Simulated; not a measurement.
# Quasi-harmonic thermodynamics of BeTe (F-43m)

Aim: the lattice, expansion, heat capacity and bulk modulus of BeTe as it warms.

What experiment has found for this phase:
- bulk modulus 67 GPa near room temperature (given in “High-Throughput Prediction of Finite-Temperature Properties using the Quasi-Harmonic Approximation”, 2016, arXiv:1603.06924)

Method: DFT RPBE, scalar-relativistic, plane waves, PAW.

The database entry behind the starting cell differs from later determinations by our own check (an axis about 1.5 % short against later determinations), so it need not match the best structure at ambient conditions.

## (1) Set-up

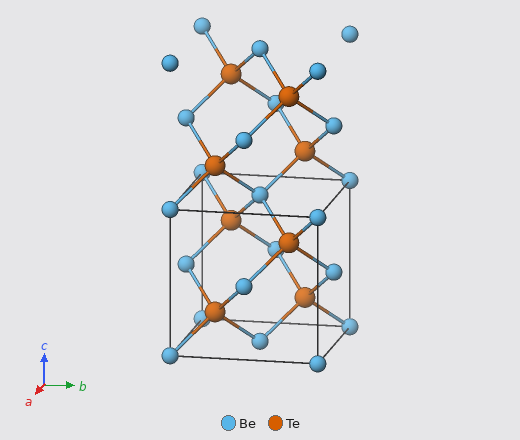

The starting structure, seen slightly off an axis (beryllium blue, tellurium orange). 1×1×2 cells are drawn. This picture shows the conventional cell, with its axes. Bonds to atoms that aren't drawn are left out. Some periodic images of atoms are drawn too.

## (2) Probe on a coarse mesh

A cheap single point shows whether the cell is a metal or an insulator and how far it is from rest; that sets the k-mesh and the occupations of what follows.

File input.yaml:

```yaml
crystal:
  lattice:
    - [0.0, 2.77, 2.77]
    - [2.77, 0.0, 2.77]
    - [2.77, 2.77, 0.0]
  atoms:
    - { symbol: Be, position: [0.0, 0.0, 0.0] }
    - { symbol: Te, position: [0.25, 0.25, 0.25] }
kpoints:
  mp_grid: { grid: [6, 6, 6] }
hamiltonian:
  xc: rpbe
scf:
  occupations: { method: gaussian, width: 0.1 }
output:
  forces: true
  stress: true
  eigenvalues: true
```

Started as:

```sh
> dft run input.yaml --threads 4 --pin off --max-ram 8192MiB --backend cpu --events-out ev --progress --plain --runs-dir out
```

Numbers of over 12 decimals in the logs are rounded to 6 here.

The program printed:

```text
Engine: dft, x86_64-unknown-linux-gnu
Pseudopotentials: kind: paw
Pseudopotential: Be, paw, valence charge 2, recommended cutoff 420 eV (normal), Be.paw
Pseudopotential: Te, paw, valence charge 16, recommended cutoff 420 eV (normal), Te.paw
Functional definition: RPBE
  parameter kappa = 0.804
  parameter beta = 0.066725
  exchange = rpbe_x(kappa = kappa, mu = beta*pi^2/3)
  correlation = pbe_c(beta = beta)
Crystal: 2 atoms, lattice volume = 42.508 Å³
Basis set: ecut = 420 eV, 869 PW (Γ), exchange–correlation on 54×54×54 points (8 copies of the dense FFT grid, shifted against one another)
Bands: 13, of which v1, the nominal top of the filled ones, is band 9 counted from 1 (8 counted from 0)
Symmetry: 24 space group operations
Space group: F-43m (ITA 216), of the structure as read, at distance tolerance 3.5e-5 Å
k-points: 16 of 216 (time reversal used)
Non-local potential: Be, projectors of the file, l = 0: 2, l = 1: 2, l = 2: 1
Non-local potential: Te, projectors of the file, l = 0: 2, l = 1: 2, l = 2: 2, l = 3: 2
PAW form: soft (Blöchl's): semilocal exchange-correlation on the pseudo side does not see the compensation charge
PAW frozen core: Be, regenerated for the run's functional, and the local potential with it (the file was generated under x = pbe(κ = 0.804, μ = 0.219515), c = pbe(β = 0.066725))
PAW frozen core: Te, regenerated for the run's functional, and the local potential with it (the file was generated under x = pbe(κ = 0.804, μ = 0.219515), c = pbe(β = 0.066725))
PAW one-centre angular grid: Be, 110 points (default); XC on 64 Gauss nodes
PAW one-centre angular grid: Te, 590 points (default); XC on 64 Gauss nodes
Initial density: superposition of atomic densities (neutral atoms: chi_scale 0, normalization atom), corrected by the library's trained network
Initial wavefunctions: pseudopotential atomic-orbital guess
Functional: x = rpbe, c = pbe(β = 0.066725)
SCF iter   1: F=—  HF=-7083.168268 eV  |F-HF|=—  |Δ(HF+E_count)|=         —  Δρ=1.69e-3  dr2=8.30e-4  ethr=1.77e-3  ⟨swp⟩=6.0  Hψ=1278  notcnv=0
preconditioner: auto → none  [insulator: Δε(μ)=1.940 eV  Ē_g=10.603 eV  σ=0.100 eV  W_gap=1.00  n_scr=14 (ndim 8)  ℏωp=16.1 eV  f_vac=0.007  D(μ)=0.00/eV (n_scr^D=0)  ε∞_Penn≈3.3]
SCF iter   2: F=—  HF=-7083.168329 eV  |F-HF|=—  |Δ(HF+E_count)|=   6.05e-5  Δρ=8.28e-4  dr2=2.98e-4  ethr=4.61e-6  ⟨swp⟩=2.2  Hψ=480  notcnv=0
SCF iter   3: F=—  HF=-7083.168332 eV  |F-HF|=—  |Δ(HF+E_count)|=   3.38e-6  Δρ=4.41e-4  dr2=4.86e-5  ethr=1.65e-6  ⟨swp⟩=2.8  Hψ=354  notcnv=0
SCF iter   4: F=—  HF=-7083.168444 eV  |F-HF|=—  |Δ(HF+E_count)|=   1.12e-4  Δρ=1.04e-4  dr2=6.82e-6  ethr=2.70e-7  ⟨swp⟩=3.0  Hψ=352  notcnv=0
SCF iter   5: F=—  HF=-7083.168442 eV  |F-HF|=—  |Δ(HF+E_count)|=   2.29e-6  Δρ=2.94e-5  dr2=5.30e-7  ethr=3.79e-8  ⟨swp⟩=3.0  Hψ=354  notcnv=0
SCF iter   6: F=-7083.168442 eV  HF=-7083.168442 eV  |F-HF|=3.05e-10  |Δ(HF+E_count)|=   1.55e-7  Δρ=2.22e-6  dr2=3.76e-9  ethr=5.56e-10  ⟨swp⟩=6.6  Hψ=1038  notcnv=0
SCF 1 converged in 6 iterations: F = -7083.168442 eV  dr2 = 3.76e-9
  greatest PAW one-centre occupation: 0.997 electrons in one spin orbital (limit 2), on the Te atom at site 1 (counted from 0), in its partial waves of l = 2
SCF converged after 6 iterations
Free energy (F): -7083.168442 eV
Harris-Foulkes:  -7083.168442 eV  (|F-HF|=3.05e-10)
Internal energy: -7083.168442 eV  (E = F + TS)
E sigma→0 (E₀):  -7083.168442 eV
Fermi energy:    9.161961 eV
--- Per-component energies (eV) ---
  E_band       = -256.696281
  E_kinetic    = 200.922146
  E_local      = -1326.168181  (includes V_loc(G=0)·N_el)
  E_nonlocal   = -306.042273
  E_hartree    = 840.684143
  E_xc         = -144.090130
  E_vxc        = -124.687575  (∫ρ·V_xc dr)
  E_paw        = -4732.512695  (= ΣΔE_a)
  E_vpaw       = -382.088768  (= ΣTr[D̂ρ^β])
  E_aug_tail   = -0.000209  (compensation charges beyond the density's cutoff)
  E_ewald      = -1615.915793
  E_core_change = -0.045450  (= ΣΔE_core)
  E_smearing   = -0.000000  (= −TS)
  E_closure    = 0.000000  (closes the sum)
  Σ components = -7083.168442   (vs F -7083.168442, Δ=0.00e0)
--- Forces (eV/Å), atoms counted from 1 ---
  atom   1  Be     0.00000000    -0.00000000     0.00000000
  atom   2  Te     0.00000000    -0.00000000     0.00000000
  max |Σ_I F_I| component: 3.15e-16 eV/Å
--- Stress (GPa, compression-positive) ---
        6.029547      -0.000000      -0.000000
        0.000000       6.029547       0.000000
       -0.000000       0.000000       6.029547
  P = ⅓ Tr σ = 6.0295 GPa (60.295 kbar)
--- Band table (eV; the first three rows and the last of 16) ---
  k-point 0: bands = [... 5 lower, -4.4272, 8.1871, 8.1871, 8.1871, 11.7950, 11.7950, 11.7950, 12.4771]
  k-point 1: bands = [... 5 lower, -4.1492, 6.1082, 7.7758, 7.7758, 11.8115, 12.3766, 12.3766, 14.3476]
  k-point 2: bands = [... 5 lower, -3.4449, 3.5100, 7.1980, 7.1980, 11.5583, 12.8467, 12.8467, 16.1688]
  k-point 15: bands = [... 5 lower, -2.3816, 3.1615, 4.5827, 4.8936, 11.9641, 12.5095, 15.7782, 16.0620]
```

It took 0.45 s on 4 threads of Intel Xeon Platinum 8488C (Sapphire Rapids), shared host; peak memory 0.36 GiB; 1.1 s of CPU time.

Numbers from this step:

* pressure: 6.030 GPa
* gap on the k-mesh: 1.950 eV
* volume per atom: 21.25 Å³

The start is under 6.0 GPa at this level and looks like an insulator or semiconductor on this mesh.

## (3) Finding the static equilibrium

The vibrations must be taken about the equilibrium of this functional, not about the starting cell, so the structure is relaxed.

input.yaml, the sections that differ from step 2:

```yaml
kpoints:
  mp_grid: { grid: [8, 8, 8] }
scf:
  occupations: { method: gaussian, width: 0.02 }
output:
  forces: true
  stress: true
  eigenvalues: true
  write_density: true
  write_potential: true
  elf: true
  volumetric_format: npy
relax:
  adjacent_minimum: "off"
  f_tol: 0.005
  max_steps: 80
  cell: { stress_tol: 0.05 }
# crystal, hamiltonian: as in step 2
```

The program printed:

```text
[...]
Crystal: 2 atoms, lattice volume = 42.508 Å³
Basis set: ecut = 420 eV, 869 PW (Γ), exchange–correlation on 54×54×54 points (8 copies of the dense FFT grid, shifted against one another)
Bands: 13, of which v1, the nominal top of the filled ones, is band 9 counted from 1 (8 counted from 0)
Symmetry: 24 space group operations
[...]
k-points: 29 of 512 (time reversal used)
[...]
SCF iter   1: F=—  HF=-7083.174435 eV  |F-HF|=—  |Δ(HF+E_count)|=         —  Δρ=1.67e-3  dr2=7.67e-4  ethr=1.77e-3  ⟨swp⟩=6.8  Hψ=2450  notcnv=0
[...]
SCF iter   6: F=-7083.174568 eV  HF=-7083.174568 eV  |F-HF|=2.62e-10  |Δ(HF+E_count)|=   2.19e-7  Δρ=2.26e-6  dr2=2.47e-9  ethr=5.56e-10  ⟨swp⟩=7.0  Hψ=2371  notcnv=0
SCF 1 converged in 6 iterations: F = -7083.174568 eV  dr2 = 2.47e-9
[...]
relax step   1: F+E_penalty+E_count = -7083.17456771 eV  Δ(F+E_penalty+E_count) = +0.000e0 eV  max|allowed force component| = 1.214e-16 eV/Å  Δτ_max = 0.0000 Å  P = +5.983 GPa  Ω = 42.508 Å³  (6 SCF iters, dr2 threshold 1.00e-7 eV, accepted)
Crystal: 2 atoms, lattice volume = 47.886 Å³
Basis set: ecut = 420 eV, 941 PW (Γ), exchange–correlation on 54×54×54 points (8 copies of the dense FFT grid, shifted against one another)
[...]
iter 1 solved again at ethr=3.21e-4 eV; its pass at ethr=3.10e-3 eV (dr2=5.78e-2 eV) is discarded
[...]
SCF iter   6: F=-7083.241368 eV  HF=-7083.241368 eV  |F-HF|=1.36e-8  |Δ(HF+E_count)|=   2.14e-6  Δρ=2.09e-6  dr2=1.46e-9  ethr=1.11e-9  ⟨swp⟩=11.7  Hψ=2901  notcnv=0
SCF 2 converged in 6 iterations: F = -7083.241368 eV  dr2 = 1.46e-9
relax step   2: F+E_penalty+E_count = -7083.24136826 eV  Δ(F+E_penalty+E_count) = -6.680e-2 eV  max|allowed force component| = 4.048e-17 eV/Å  Δτ_max = 0.0000 Å  P = -1.259 GPa  Ω = 47.886 Å³  energy of the carried Pulay correction = -8.168e-4 eV  (6 SCF iters, dr2 threshold 2.00e-7 eV, accepted)
Crystal: 2 atoms, lattice volume = 46.855 Å³
[...]
SCF iter   5: F=-7083.246190 eV  HF=-7083.246190 eV  |F-HF|=1.62e-8  |Δ(HF+E_count)|=   1.04e-6  Δρ=4.12e-6  dr2=4.57e-9  ethr=1.11e-9  ⟨swp⟩=10.9  Hψ=2796  notcnv=0
SCF 3 converged in 5 iterations: F = -7083.246190 eV  dr2 = 4.57e-9
relax step   3: F+E_penalty+E_count = -7083.24619042 eV  Δ(F+E_penalty+E_count) = -4.822e-3 eV  max|allowed force component| = 5.725e-17 eV/Å  Δτ_max = 0.0000 Å  P = -0.174 GPa  Ω = 46.855 Å³  energy of the carried Pulay correction = -6.679e-4 eV  (5 SCF iters, dr2 threshold 2.00e-7 eV, accepted)
[...]
relax step   4: F+E_penalty+E_count = -7083.24629888 eV  Δ(F+E_penalty+E_count) = -1.085e-4 eV  max|allowed force component| = 4.308e-17 eV/Å  Δτ_max = 0.0000 Å  P = +0.007 GPa  Ω = 46.694 Å³  energy of the carried Pulay correction = -6.443e-4 eV  (4 SCF iters, dr2 threshold 7.58e-8 eV, accepted)
Basis set: ecut = 420 eV, 941 PW (Γ), exchange–correlation on 60×60×60 points (8 copies of the dense FFT grid, shifted against one another)
[...]
SCF iter   6: F=-7083.247006 eV  HF=-7083.247006 eV  |F-HF|=1.26e-10  |Δ(HF+E_count)|=  5.79e-10  Δρ=1.53e-7  dr2=1.35e-11  ethr=1.00e-12  ⟨swp⟩=7.4  Hψ=1776  notcnv=0
SCF 5 converged in 6 iterations: F = -7083.247006 eV  dr2 = 1.35e-11
relax step   5: F+E_penalty+E_count = -7083.24700609 eV  Δ(F+E_penalty+E_count) = -7.072e-4 eV  max|allowed force component| = 5.089e-17 eV/Å  Δτ_max = 0.0000 Å  P = +0.012 GPa  Ω = 46.694 Å³  stress off target by 1.20e-2 GPa  SCF on the basis re-selected at this cell (its energy is not comparable with the rows above)  (6 SCF iters)
basis re-selected at this cell: Δ(F+E_penalty+E_count) = -7.072e-4 eV, ΔP = +0.005 GPa vs the last step (what re-selecting the basis moved, of the pressure what is left beyond the Pulay correction that the steps carried, after the strain that the cell walked since its last selection, with what the two solves' SCF thresholds leave and, on support functions, any second-order correction that the steps lacked; it is no measure of the basis error at this ecutwfc). The dense FFT grid was sized anew with the basis: this SCF ran on 30×30×30 points, the steps before it on 27×27×27, so part of this shift can come from that change (see relax.cell in the input reference). [rest of the remark cut]
SCF converged after 6 iterations
Free energy (F): -7083.247006 eV
[...]
Internal energy: -7083.247006 eV  (E = F + TS)
E sigma→0 (E₀):  -7083.247006 eV
Fermi energy:    8.011331 eV
[...]
--- Stress (GPa, compression-positive) ---
        0.011981       0.000000      -0.000000
       -0.000000       0.011981       0.000000
        0.000000       0.000000       0.011981
  P = ⅓ Tr σ = 0.0120 GPa (0.120 kbar)
--- Band table (eV; the first three rows and the last of 29) ---
  k-point 0: bands = [... 5 lower, -5.0733, 6.9150, 6.9150, 6.9150, 10.5169, 10.6032, 10.6032, 10.6032]
  k-point 1: bands = [... 5 lower, -4.9353, 5.6688, 6.6999, 6.6999, 10.4348, 10.9256, 10.9256, 11.8509]
  k-point 2: bands = [... 5 lower, -4.5569, 3.7656, 6.2916, 6.2916, 10.1933, 11.4404, 11.4404, 13.8053]
  k-point 28: bands = [... 5 lower, -3.3604, 2.5173, 3.4815, 3.9453, 12.2859, 12.4536, 12.6016, 12.9474]
--- Relaxed structure (4 steps of the walk, 4 accepted, 1 SCFs on fresh bases) ---
  F+E_penalty+E_count = -7083.24700609 eV   max|allowed force component| = 5.089e-17 eV/Å   (the final SCF, on the basis selected at the relaxed cell)
  cell:  # Å, volume = 46.6942 Å³
    - [0, 2.858102, 2.858102]
    - [2.858102, 0, 2.858102]
    - [2.858102, 2.858102, 0]
  atoms:
    - { symbol: Be, position: [0, 0, 0] }
    - { symbol: Te, position: [0.25, 0.25, 0.25] }
```

The job ended after 3.2 s (4 threads; peak memory 0.41 GiB; 11 s of CPU time).

Relaxation path:

| step | energy less that of the first step (eV) | largest force component (eV/Å) | pressure (GPa) | volume (Å³) |
| --- | --- | --- | --- | --- |
| 1 | 0.0000 | 0.0000 | 5.98 | 42.51 |
| 2 | -0.0668 | 0.0000 | -1.26 | 47.89 |
| 3 | -0.0716 | 0.0000 | -0.17 | 46.86 |
| 4 | -0.0717 | 0.0000 | 0.01 | 46.69 |
| 5* | -0.0724 | 0.0000 | 0.01 | 46.69 |

Relaxation steps marked * repeat the geometry before them on a plane-wave basis chosen anew for their cell, so energy and pressure can jump there.

The run keeps the 24 symmetry operations that it works with, so distortions that break them were not tested.

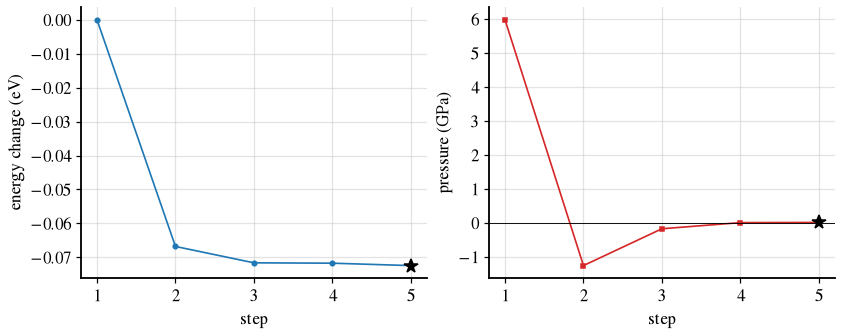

Energy and pressure along the relaxation. Stars mark steps on a basis chosen anew.

| conventional cell, symmetrised | before | after | change |
| --- | --- | --- | --- |
| a (Å) | 5.540 | 5.716 | +3.2 % |
| b (Å) | 5.540 | 5.716 | +3.2 % |
| c (Å) | 5.540 | 5.716 | +3.2 % |
| volume (Å³/atom) | 21.25 | 23.35 | +9.8 % |

Final coordinates:

```
Be Te
1.0
     0.00000    2.85810    2.85810
     2.85810    0.00000    2.85810
     2.85810    2.85810    0.00000
Be Te
1 1
Direct
  0.00000 0.00000 0.00000
  0.25000 0.25000 0.25000
```

Numbers from this step:

```yaml
pressure: 0.01198 GPa
gap_on_the_k_mesh: 2.193 eV
volume_per_atom: 23.35 Å³
```

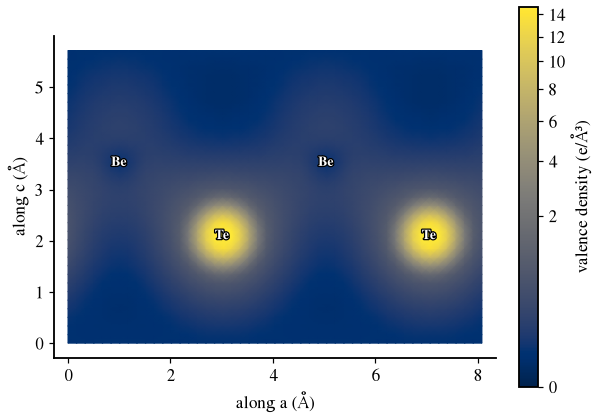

Valence density in the ac plane of a cell with a along [110], b along [-110] and c along [001] of the cube at fractional y = 0.000, with atoms of Be and Te within 0.2 Å of it. It is the smooth field of the valence electrons, not physical close to the nuclei. The map starts off the cell's origin, so that atoms lie inside it. The colour scale is stretched toward low values.

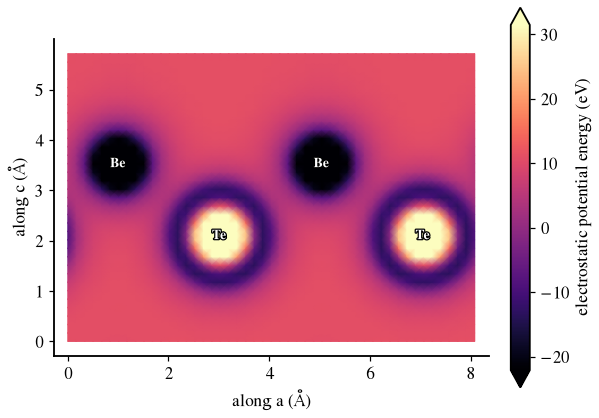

Electrostatic potential energy in the ac plane of a cell with a along [110], b along [-110] and c along [001] of the cube at fractional y = 0.000, with atoms of Be and Te within 0.2 Å of it. With pseudopotentials it is smooth inside the atoms' cores, unlike the true potential. The map starts off the cell's origin, so that atoms lie inside it.

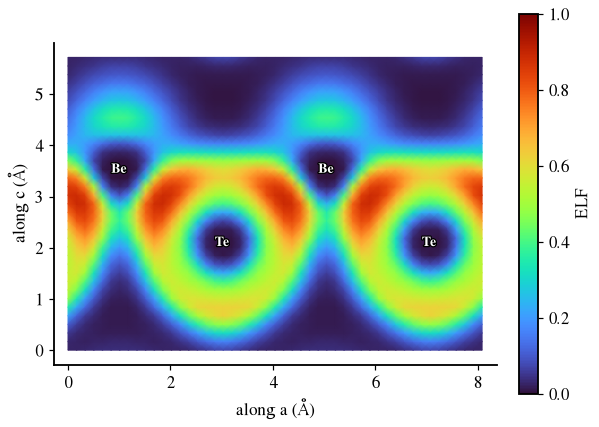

ELF in the ac plane of a cell with a along [110], b along [-110] and c along [001] of the cube at fractional y = 0.000, with atoms of Be and Te within 0.2 Å of it. It is the smooth field of the valence electrons, not physical close to the nuclei. The map starts off the cell's origin, so that atoms lie inside it.

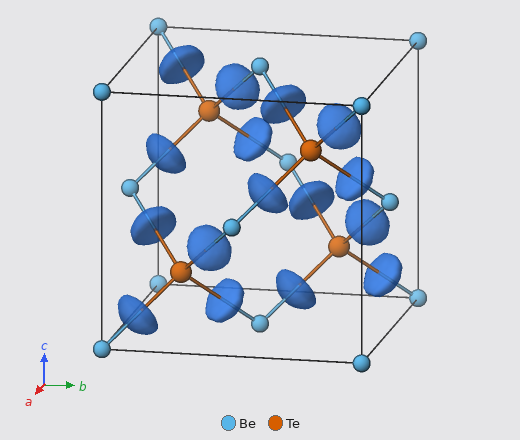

Surface of ELF = 0.8. Bonds to atoms that aren't drawn are left out.

The relaxation ends with a pressure of 0.01 GPa.

## (4) A second relaxation

The relaxation is run once more from where the first one ended, as the script does after a large change of volume or of the gap, with mesh and occupations reviewed.

input.yaml, the sections that differ from step 3:

```yaml
crystal:
  lattice:
    - [0.0, 2.8581015414, 2.8581015414]
    - [2.8581015414, 0.0, 2.8581015414]
    - [2.8581015414, 2.8581015414, 0.0]
  atoms:
    - { symbol: Be, position: [0.0, 0.0, 0.0] }
    - { symbol: Te, position: [0.25, 0.25, 0.25] }
output:
  forces: true
  stress: true
  eigenvalues: true
# kpoints, hamiltonian, scf, relax: as in step 3
```

The program printed:

```text
[...]
Crystal: 2 atoms, lattice volume = 46.694 Å³
Basis set: ecut = 420 eV, 941 PW (Γ), exchange–correlation on 60×60×60 points (8 copies of the dense FFT grid, shifted against one another)
Bands: 13, of which v1, the nominal top of the filled ones, is band 9 counted from 1 (8 counted from 0)
Symmetry: 24 space group operations
[...]
k-points: 29 of 512 (time reversal used)
[...]
k-point 28: bands = [... 5 lower, -3.3604, 2.5173, 3.4815, 3.9453, 12.2859, 12.4536, 12.6016, 12.9474]
--- Relaxed structure (1 steps of the walk, 1 accepted, 1 SCFs on fresh bases) ---
[...]
cell:  # Å, volume = 46.6942 Å³
    - [0.0, 2.8581015414, 2.8581015414]
    - [2.8581015414, 0.0, 2.8581015414]
    - [2.8581015414, 2.8581015414, 0.0]
  atoms:
    - { symbol: Be, position: [0.0, 0.0, 0.0] }
    - { symbol: Te, position: [0.25, 0.25, 0.25] }
[key lines of the parts left out:]
SCF converged after 4 iterations
Free energy (F): -7083.247006 eV
Fermi energy:    8.011323 eV
P = ⅓ Tr σ = 0.0120 GPa (0.120 kbar)
```

Run time: 1.2 s. Hardware: 4 threads; peak memory 0.38 GiB.

Little changed from the start: no atom moved by 0.005 Å and no cell edge by 0.1 %.

This step gave:

```yaml
pressure: 0.01200 GPa
```

## (5) Relaxing to small residual forces and stress

The relaxation is repeated with tighter thresholds on force and stress, since phonons are sensitive to what is left; a change of mesh or smearing in the input moves the cell too.

input.yaml, the sections that differ from step 4:

```yaml
scf:
  occupations: { method: fixed }
relax:
  adjacent_minimum: "off"
  f_tol: 0.001
  max_steps: 60
  cell: { stress_tol: 0.01 }
# crystal, kpoints, hamiltonian, output: as in step 4
```

The program printed:

```text
[...]
Crystal: 2 atoms, lattice volume = 46.694 Å³
Basis set: ecut = 420 eV, 941 PW (Γ), exchange–correlation on 60×60×60 points (8 copies of the dense FFT grid, shifted against one another)
Bands: 13, of which v1, the nominal top of the filled ones, is band 9 counted from 1 (8 counted from 0)
Symmetry: 24 space group operations
[...]
k-points: 29 of 512 (time reversal used)
[...]
k-point 28: bands = [... 5 lower, -3.3636, 2.5145, 3.4790, 3.9427, 12.2816, 12.4487, 12.5977, 12.9420]
--- Relaxed structure (2 steps of the walk, 2 accepted, 1 SCFs on fresh bases) ---
[...]
cell:  # Å, volume = 46.7090 Å³
    - [0, 2.858404, 2.858404]
    - [2.858404, 0, 2.858404]
    - [2.858404, 2.858404, 0]
  atoms:
    - { symbol: Be, position: [0, 0, 0] }
    - { symbol: Te, position: [0.250000, 0.250000, 0.250000] }
[key lines of the parts left out:]
SCF converged after 5 iterations
Free energy (F): -7083.247007 eV
Fermi energy:    6.910934 eV
P = ⅓ Tr σ = -0.0048 GPa (-0.048 kbar)
```

It took 1.7 s on 4 threads; peak memory 0.41 GiB.

Little changed from the start: no atom moved by 0.005 Å and no cell edge by 0.1 %.

Numbers from this step:

| Quantity | Value |
| --- | --- |
| pressure | -0.004752 GPa |

The residual pressure is -0.0048 GPa, small enough for phonons.

[end of part 1 of 2]

[Logs are printed without paths, hosts, clocks, repeated set-up lines and the standing remarks that a program may print on its own settings, such as how far it seeks lower states.]

[Hosts, paths, dates, database ids (printed as entryN), source tags and the programs' standing remarks are cut or masked in the printed files.]

[A step with changed settings may run another functional than the one named; its input shows which.]
